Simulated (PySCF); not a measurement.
## Run report: CN (charge −1), GW calculation

The run: GW calculation of CN, charge −1. Method and program: G0W0 (TPSSh)/cc-pV5Z, RKS (PySCF 2.14.0).

The geometry comes from this level: PBE0-D4/def2-TZVPD.

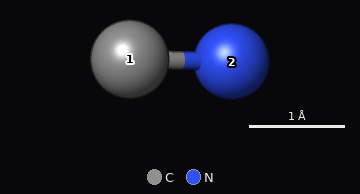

The structure as given in the input (ball-and-stick view, seen at a tilt; atoms are numbered from 1 in the order of the input).

### The input (job.py)
```python
# [C-]#N
from pyscf import gto, dft, gw

molecule = gto.M(
    atom=[
    ('C', (0.499700, -0.161700, 0.257300)),
    ('N', (-0.499700, 0.161700, -0.257300)),
],
    max_memory=1860,
    basis='cc-pv5z',
    verbose=4,
    charge=-1,
)

mf = dft.RKS(molecule, xc='tpssh')
mf.conv_tol = 1e-10
mf.grids.level = 4
mf.kernel()
if not mf.converged:
    mf = mf.newton().run(mf.mo_coeff, mf.mo_occ)

e_tot = mf.e_tot
print('Final energy', e_tot)

nocc = molecule.nelec[0]
orbs = list(range(max(0, nocc - 2), min(molecule.nao, nocc + 2)))
mygw = gw.GW(mf, freq_int='ac')
mygw.orbs = orbs
mygw.kernel()
print('orbital   mean field (eV)   quasiparticle (eV)')
for p in orbs:
    print('%4d %12.4f %12.4f' % (p + 1, mf.mo_energy[p] * 27.211386, mygw.mo_energy[p] * 27.211386))
```

Hardware: 1 thread of Arm Neoverse V2, 24 GiB of memory available, shared host.

Command:
```bash
OMP_NUM_THREADS=1 python job.py
```

### What the program printed
```
PySCF version 2.14.0

[INPUT] num. atoms = 2
[INPUT] num. electrons = 14
[INPUT] charge = -1
[INPUT] spin (= nelec alpha-beta = 2S) = 0
[INPUT] symmetry False subgroup None
[INPUT] Mole.unit = angstrom
[INPUT] Symbol           X                Y                Z      unit          X                Y                Z       unit  Magmom
[INPUT]  1 C      0.499700000000  -0.161700000000   0.257300000000 AA    0.944296144445  -0.305568714342   0.486226531851 Bohr   0.0
[INPUT]  2 N     -0.499700000000   0.161700000000  -0.257300000000 AA   -0.944296144445   0.305568714342  -0.486226531851 Bohr   0.0

nuclear repulsion = 19.0009562908665
number of shells = 40
number of NR pGTOs = 216
number of NR cGTOs = 182
basis = cc-pv5z
ecp = {}

******** <class 'pyscf.dft.rks.RKS'> ********
method = RKS
initial guess = minao
damping factor = 0
level_shift factor = 0
DIIS = <class 'pyscf.scf.diis.CDIIS'>
diis_start_cycle = 1
diis_space = 8
diis_damp = 0
SCF conv_tol = 1e-10
SCF conv_tol_grad = None
SCF max_cycles = 50
direct_scf = True
direct_scf_tol = 1e-13
XC library pyscf.dft.libxc version 7.0.0
    S. Lehtola, C. Steigemann, M. J.T. Oliveira, and M. A.L. Marques.,  SoftwareX 7, 1–5 (2018)
XC functionals = tpssh
radial grids:
    Treutler-Ahlrichs [JCP 102, 346 (1995); DOI:10.1063/1.469408] (M4) radial grids

becke partition: Becke, JCP 88, 2547 (1988); DOI:10.1063/1.454033
pruning grids: <function nwchem_prune>
grids dens level: 4
symmetrized grids: False
atomic radii adjust function: <function treutler_atomic_radii_adjust>
small_rho_cutoff = 0
Set gradient conv threshold to 1e-05
Initial guess from minao.
tot grids = 56488
init E= -92.8830916139834
  HOMO = -0.3167891898942  LUMO = -0.0285706951322867  gap/eV = 7.84282
cycle= 1 E= -92.8269442169821  delta_E= 0.0561  |g|= 0.465  |ddm|= 1.51
  HOMO = 0.0952045260519281  LUMO = 0.301213690271528  gap/eV = 5.60579
cycle= 2 E= -92.7073226891579  delta_E= 0.12  |g|= 0.856  |ddm|= 25.1
  HOMO = 0.00757757978608886  LUMO = 0.27223953757122  gap/eV = 7.20182
cycle= 3 E= -92.8826533987467  delta_E= -0.175  |g|= 0.219  |ddm|= 16.8
  HOMO = -0.0179547066624455  LUMO = 0.262627060383935  gap/eV = 7.63502
cycle= 4 E= -92.8941061980892  delta_E= -0.0115  |g|= 0.0286  |ddm|=  2.1
  HOMO = -0.0170697780102369  LUMO = 0.263576557818446  gap/eV = 7.63678
cycle= 5 E= -92.8942804352245  delta_E= -0.000174  |g|= 0.00295  |ddm|= 0.371
  HOMO = -0.0165617254242374  LUMO = 0.263801742204206  gap/eV = 7.62908
cycle= 6 E= -92.8942826661977  delta_E= -2.23e-06  |g|= 0.000713  |ddm|= 0.05
  HOMO = -0.0166672025169721  LUMO = 0.263763783135223  gap/eV = 7.63092
cycle= 7 E= -92.8942827822117  delta_E= -1.16e-07  |g|= 8.02e-05  |ddm|= 0.0106
  HOMO = -0.0166625542669081  LUMO = 0.263766936093765  gap/eV = 7.63088
cycle= 8 E= -92.8942827837788  delta_E= -1.57e-09  |g|= 3.98e-06  |ddm|= 0.000282
  HOMO = -0.016661936577302  LUMO = 0.263767286805049  gap/eV = 7.63087
cycle= 9 E= -92.8942827837824  delta_E= -3.61e-12  |g|= 1.76e-07  |ddm|= 2.6e-05
  HOMO = -0.0166619549651266  LUMO = 0.26376727350374  gap/eV = 7.63087
```

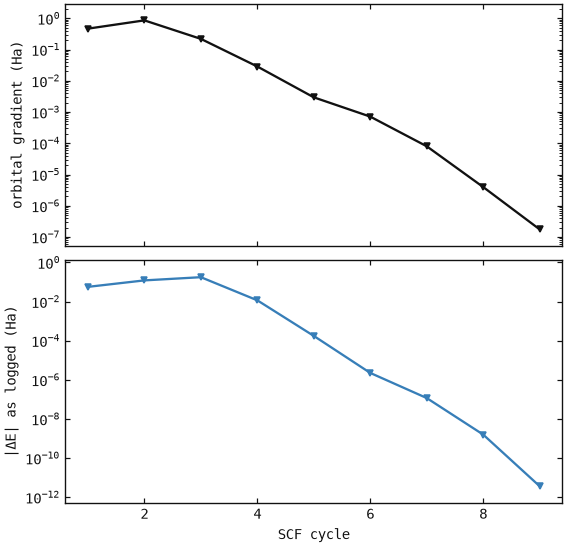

Convergence of the self-consistent field: orbital gradient and size of the energy change against the SCF cycle. The residual falls almost steadily, with no more than small rises.

```
Extra cycle  E= -92.8942827837824  delta_E= 2.84e-14  |g|= 1.16e-07  |ddm|= 5.13e-06
converged SCF energy = -92.8942827837824
Final energy -92.89428278378242

******** <class 'pyscf.gw.gw_ac.GWAC'> ********
method = GWAC
GW nocc = 7, nvir = 175
frozen orbitals = None
off-diagonal self-energy = False
GW density matrix = False
density-fitting for exchange = False
outcore for self-energy= False
broadening parameter = 5.000e-03
number of grids = 100
analytic continuation method = pade
imaginary frequency cutoff = 5.0
Pade points = 18
Pade step ratio = 0.667
use perturbative linearized QP eqn = False
QPE max iter = 100
QPE tolerance = 1.0e-06

Starting get_sigma_diag main loop with 100 frequency points.
   0    1    2    3    4    5    6    7    8    9   10   11
  12   13   14   15   16   17   18   19   20   21   22   23
  24   25   26   27   28   29   30   31   32   33   34   35
  36   37   38   39   40   41   42   43   44   45   46   47
  48   49   50   51   52   53   54   55   56   57   58   59
  60   61   62   63   64   65   66   67   68   69   70   71
  72   73   74   75   76   77   78   79   80   81   82   83
  84   85   86   87   88   89   90   91   92   93   94   95
  96   97   98   99
Finished get_sigma_diag main loop.

WARN: GW QP energies may not be sorted from min to max

orbital   mean field (eV)   quasiparticle (eV)
   6      -1.4180      -4.6370
   7      -0.4534      -3.4494
   8       7.1775       9.4397
   9       7.1775       9.4397
```

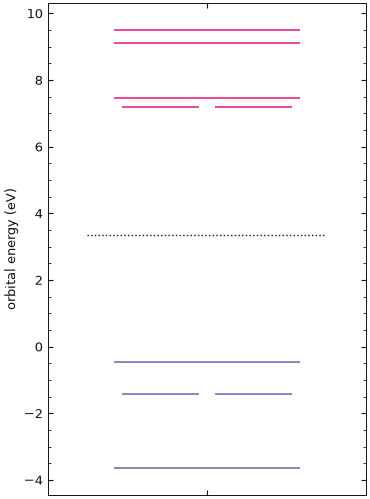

Orbital energies near the frontier; the dotted line parts filled from empty levels, and levels within 0.02 eV of each other stand side by side. Highest filled −0.45 eV, lowest empty 7.18 eV, 7.63 eV apart.

### Summary

- outcome: converged
- total energy: −92.894283 hartree
- basis functions: 182
- HOMO: −0.45 eV
- LUMO: 7.18 eV
- wall time: 50 s
- peak memory: 1.8 GiB

### Remarks

Also noted for this run: dipole of an ion depends on the origin.
